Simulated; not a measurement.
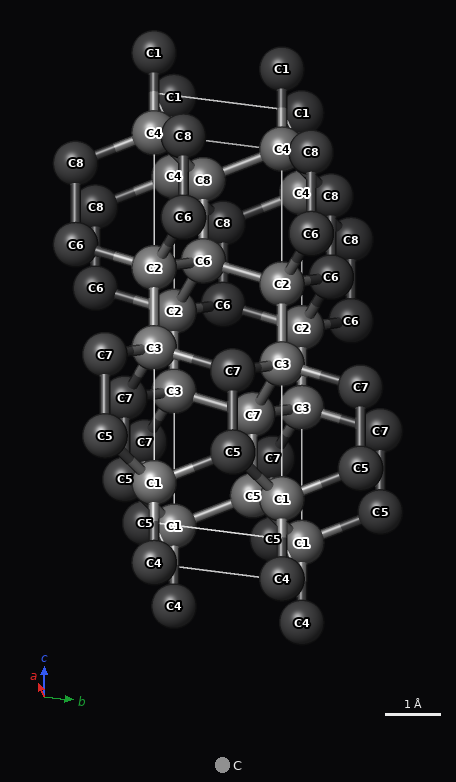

The structure (ball-and-stick view of the cell of the calculation, seen at an oblique angle; neighbours outside the cell are drawn fainter; atoms are numbered from 1 in the order of the input). An atom can appear more than once, as a periodic image. Near neighbours in the periodic cell (some may lie outside the picture): C has 4 C at 1.54 to 1.56 Å.

## Run report: C, single-point calculation

C (8 atoms in the cell), computed with DFT, PBEsol, plane waves, PAW, no spin polarisation.

The structure derives from an entry of the Crystallography Open Database. Figures and captions count atoms from 1; the log counts them from 0 in places.

### What the program printed
```
Engine: dft, x86_64-unknown-linux-gnu
Pseudopotentials: kind: paw
Pseudopotential: C, paw, valence charge 4, recommended cutoff 420 eV (normal), C.paw
Functional definition: PBEsol
  exchange = pbesol_x
  correlation = pbesol_c
Crystal: 8 atoms, lattice volume = 44.927 Å³
Basis set: ecut = 420 eV, 885 PW (Γ), exchange–correlation on 36×36×120 points (8 copies of the dense FFT grid, shifted against one another)
Bands: 24, of which v1, the nominal top of the filled ones, is band 16 counted from 1 (15 counted from 0)
Symmetry: 24 space group operations
Space group: P63/mmc (ITA 194), of the structure as read, at distance tolerance 3.6e-5 Å
k-points: 57 of 576
Non-local potential: C, projectors of the file, l = 0: 2, l = 1: 2, l = 2: 1
PAW form: soft (Blöchl's): semilocal exchange-correlation on the pseudo side does not see the compensation charge
PAW frozen core: C, regenerated for the run's functional, and the local potential with it (the file was generated under x = pbe(κ = 0.804, μ = 0.2195149727645171), c = pbe(β = 0.06672455060314922))
PAW one-centre angular grid: C, 110 points (default); XC on 64 Gauss nodes
Initial density: superposition of atomic densities (neutral atoms: chi_scale 0, normalization atom), corrected by the library's trained network
Initial wavefunctions: pseudopotential atomic-orbital guess
Functional: x = pbesol(κ = 0.804, μ = 0.12345679012345678), c = pbesol(β = 0.046)
SCF iter   1: F=—  HF=-1973.282821 eV  |F-HF|=—  |Δ(HF+E_count)|=         —  Δρ=7.11e-3  dr2=1.81e-2  ethr=1.77e-3  ⟨swp⟩=6.1  Hψ=6614  notcnv=0  defer=10
preconditioner: auto → none  [insulator: Δε(μ)=4.408 eV  Ē_g=17.071 eV  σ=0.025 eV  W_gap=1.00  n_scr=6 (ndim 8)  ℏωp=31.3 eV  f_vac=0.000  D(μ)=0.00/eV (n_scr^D=0)  ε∞_Penn≈4.4]
SCF iter   2: F=—  HF=-1973.276786 eV  |F-HF|=—  |Δ(HF+E_count)|=   6.03e-3  S|Δr|=    0.00e0  Δρ=2.75e-3  dr2=2.45e-3  ethr=5.66e-5  ⟨swp⟩=2.9  Hψ=3036  notcnv=0  defer=137
SCF iter   3: F=—  HF=-1973.276121 eV  |F-HF|=—  |Δ(HF+E_count)|=   6.66e-4  S|Δr|=    0.00e0  Δρ=4.59e-4  dr2=1.47e-4  ethr=7.65e-6  ⟨swp⟩=2.6  Hψ=2163  notcnv=0  defer=80
automatic band count: iteration 3 solves 23 bands in place of 24: the levels show a gap, and the empty bands left out lie too high to hold charge; the band table lists the bands solved (type scf.n_extra_bands for more)
SCF iter   4: F=—  HF=-1973.276086 eV  |F-HF|=—  |Δ(HF+E_count)|=   3.43e-5  S|Δr|=    0.00e0  Δρ=1.54e-4  dr2=3.12e-6  ethr=4.58e-7  ⟨swp⟩=2.0  Hψ=1798  notcnv=0  defer=80
SCF iter   5: F=—  HF=-1973.276115 eV  |F-HF|=—  |Δ(HF+E_count)|=   2.84e-5  S|Δr|=    0.00e0  Δρ=1.20e-5  dr2=2.77e-8  ethr=3.13e-10  ⟨swp⟩=7.1  Hψ=6555  notcnv=0
SCF iter   6: F=-1973.276115 eV  HF=-1973.276115 eV  |F-HF|=6.58e-10  |Δ(HF+E_count)|=   8.75e-9  S|Δr|=    0.00e0  Δρ=2.62e-6  dr2=8.23e-10  ethr=8.65e-11  ⟨swp⟩=2.3  Hψ=4186  notcnv=0
SCF 1 converged in 6 iterations: F = -1973.276115 eV  dr2 = 8.23e-10
  greatest PAW one-centre occupation: 0.644 electrons in one spin orbital (limit 2), on the C atom at site 3 (counted from 0), in its partial waves of l = 0
SCF converged after 6 iterations
Stability not checked: this state was not tested for a lower state beside it, because cold or Methfessel-Paxton smearing, or corrected tetrahedra, fill the levels in a way that the test cannot read (fill_not_monotonic; see scf.lower_state_search)
Free energy (F): -1973.276115 eV
Harris-Foulkes:  -1973.276115 eV  (|F-HF|=6.58e-10)
Internal energy: -1973.276115 eV  (E = F + TS)
E sigma→0 (E₀):  -1973.276115 eV
Fermi energy:    15.824236 eV
Step filling:    the computed levels leave a gap of 4.4363 eV = 177.5 smearing widths at the electron count; against every level under it full and every level over it empty, smearing changes F+E_penalty+E_count by +0.00e0 meV and its σ→0 estimate by +0.00e0 meV
--- Per-component energies (eV) ---
  E_band       = 140.804709
  E_kinetic    = 738.361006
  E_local      = -485.528824  (includes V_loc(G=0)·N_el)
  E_nonlocal   = 214.083420
  E_hartree    = 105.564708
  E_xc         = -387.665760
  E_vxc        = -482.763791  (∫ρ·V_xc dr)
  E_paw        = -762.844515  (= ΣΔE_a)
  E_vpaw       = -54.476631  (= ΣTr[D̂ρ^β])
  E_aug_tail   = 0.000068  (compensation charges beyond the density's cutoff)
  E_ewald      = -1395.415022
  E_core_change = 0.168804  (= ΣΔE_core)
  E_smearing   = -0.000000  (= −TS)
  E_closure    = 0.000000  (closes the sum)
  Σ components = -1973.276115   (vs F -1973.276115, Δ=0.00e0)
--- Forces (eV/Å), atoms counted from 1 ---
  atom   1  C      0.00000000    -0.00000000     0.00000954
  atom   2  C      0.00000000     0.00000000     0.00000954
  atom   3  C      0.00000000    -0.00000000    -0.00000954
  atom   4  C      0.00000000     0.00000000    -0.00000954
  atom   5  C      0.00000000     0.00000000    -0.00065619
  atom   6  C     -0.00000000    -0.00000000    -0.00065619
  atom   7  C     -0.00000000     0.00000000     0.00065619
  atom   8  C      0.00000000    -0.00000000     0.00065619
  max |Σ_I F_I| component: 2.04e-16 eV/Å
--- Stress (GPa, compression-positive) ---
       -0.003348       0.000000       0.000000
        0.000000      -0.003348       0.000000
        0.000000       0.000000      -0.033812
  P = ⅓ Tr σ = -0.0135 GPa (-0.135 kbar)
--- Band table (eV; the first three rows and the last of 57) ---
  k-point 0: bands = ["-8.1998", "-6.5416", "-6.4372", "-2.4194", "-0.1251", "6.6656", "6.7565", "10.6245", "10.6245", "11.7348", "11.7348", "11.8473", "11.8473", "13.3680", "13.6061", "13.6061", "18.8780", "18.8780", "19.0488", "20.6990", "20.6990", "21.2694", "21.5341"]
  k-point 1: bands = ["-8.0920", "-7.2348", "-5.5447", "-3.2053", "0.8415", "4.5919", "8.8682", "10.7021", "10.7021", "11.2998", "11.2998", "12.3627", "12.3627", "12.6303", "13.4154", "13.4154", "19.1026", "19.1026", "19.4842", "20.3070", "20.3070", "20.9767", "21.8250"]
  k-point 2: bands = ["-7.7694", "-7.7694", "-4.4247", "-4.4247", "2.5976", "2.5976", "10.9315", "10.9315", "10.9315", "10.9315", "10.9327", "10.9327", "12.9438", "12.9438", "12.9438", "12.9438", "19.6566", "19.6566", "19.6566", "19.6566", "20.3016", "20.3016", "22.0933"]
  k-point 56: bands = ["-0.6928", "-0.6928", "-0.4682", "-0.4682", "1.7279", "1.7279", "2.5297", "2.5297", "4.0869", "4.0869", "4.8674", "4.8674", "8.0907", "8.0907", "8.4228", "8.4228", "18.5651", "18.5651", "23.3754", "23.3754", "24.3287", "24.3287", "25.2448"]
```

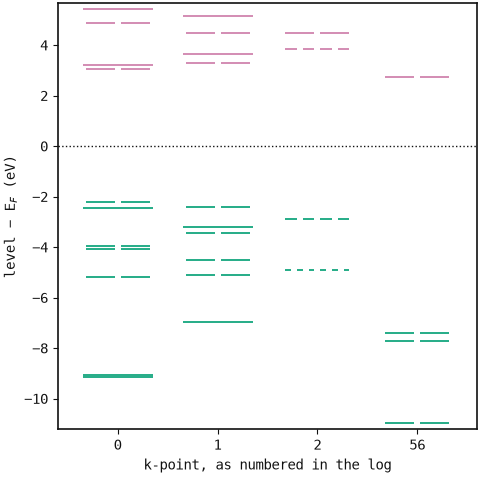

Kohn–Sham levels near the Fermi level (dotted) at the few k-points that the log prints; levels within 0.02 eV of each other stand side by side. Among these points the highest filled and lowest empty levels are 4.96 eV apart; the gap on the full mesh, 4.44 eV, has an edge at a point that isn't printed.

This output came from the following input.

### The input
```yaml
crystal:
  lattice:
    - [2.5053676376, 0.0, 0.0]
    - [-1.2526838188, 2.16971202, 0.0]
    - [0.0, 0.0, 8.2648430545]
  atoms:
    - { symbol: C, position: [0.0, 0.0, 0.0929508881] }
    - { symbol: C, position: [0.0, 0.0, 0.5929508881] }
    - { symbol: C, position: [0.0, 0.0, 0.4070491119] }
    - { symbol: C, position: [0.0, 0.0, 0.9070491119] }
    - { symbol: C, position: [0.3333333333, 0.6666666667, 0.1555443682] }
    - { symbol: C, position: [0.6666666667, 0.3333333333, 0.6555443682] }
    - { symbol: C, position: [0.3333333333, 0.6666666667, 0.3444556318] }
    - { symbol: C, position: [0.6666666667, 0.3333333333, 0.8444556318] }
basis:
  ecutwfc: 420
kpoints:
  mp_grid: { grid: [12, 12, 4] }
hamiltonian:
  xc: pbesol
scf:
  occupations: { method: methfessel_paxton, width: 0.025 }
output:
  forces: true
  eigenvalues: true
  stress: true
```

Launched with:
```bash
dft run input.yaml --threads 2 --pin off --max-ram 5120MiB --backend cpu --events-out ev --progress --plain --runs-dir out
```

### Results in brief

| quantity | value |
| --- | --- |
| outcome | converged |
| space group (tolerance 0.01 Å) | P6₃/mmc (194) |
| electrons treated | 32 |
| free energy | −1973.2761 eV |
| Fermi energy | 15.824 eV |
| gap on the k-point mesh | 4.44 eV |
| pressure | −0.01 GPa |
| largest force (length of the vector) | 0.001 eV/Å |
| hardware | 2 threads of Intel Xeon (Emerald Rapids), 32 GiB of memory available, shared host |
| wall time | 0.98 s (CPU time 1.8 s) |
| peak memory | 0.38 GiB |

### Notes

Settings chosen away from the usual ones: scf.occupations.method set to methfessel_paxton (from gaussian); scf.occupations.width set to 0.025 (from 0.02).
